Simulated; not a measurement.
# Mg: phonons at three volumes

Magnesium (Mg), hexagonal, space group P6₃/mmc (No. 194), a = 3.191 Å and c = 5.101 Å. Phonons computed with PBEsol in the unnamed code at this volume V and at 0.97 and 1.03 V.

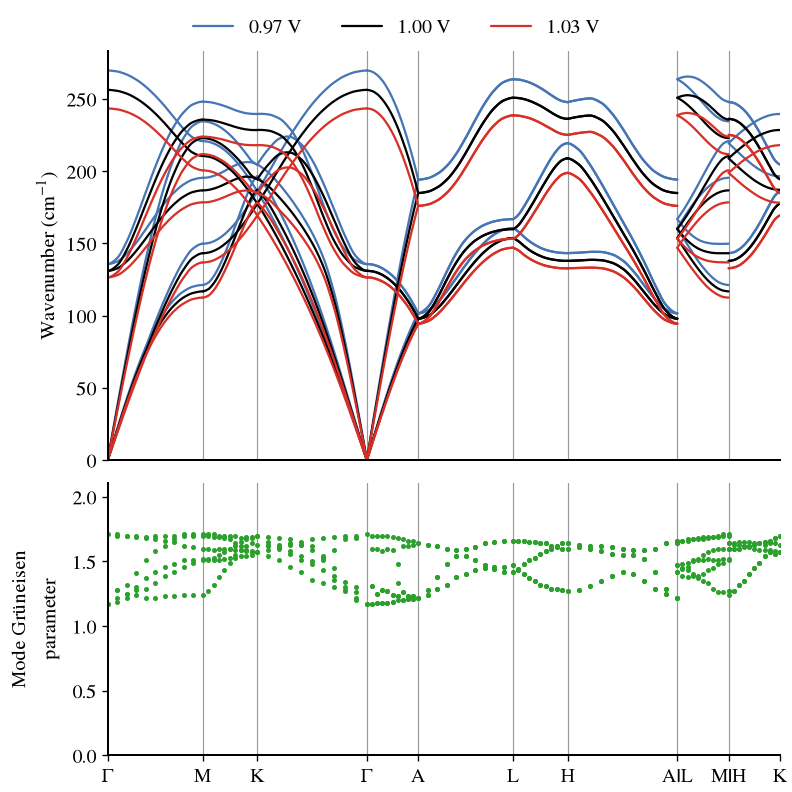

From 97 to 103 % of the volume the highest frequency goes from 270 cm⁻¹ to 243 cm⁻¹. Every branch softens as the crystal expands. The lower panel gives the mode Grüneisen parameters, −d ln ω / d ln V, one dot for each branch and wavevector. Their median on this path is 1.55.

Wall times in the study that this comes from, which may hold more runs than are used here (unnamed code, PBEsol, Mg, 2 atoms, cutoff 420 eV), all on 4 threads of Arm Neoverse V1, shared host:

| run | k-mesh | q-mesh | runs | wall time |
| --- | --- | --- | --- | --- |
| SCF | 6×6×4 | – | 1 | 0.37 s |
| cell relaxation | 15×15×8 | – | 4 | 3.3 to 4.5 s each |
| DFPT phonons | 15×15×8 | – | 1 | 11 s |
| DFPT phonons | 15×15×8 | 3×3×2 | 3 | 73 to 75 s each |
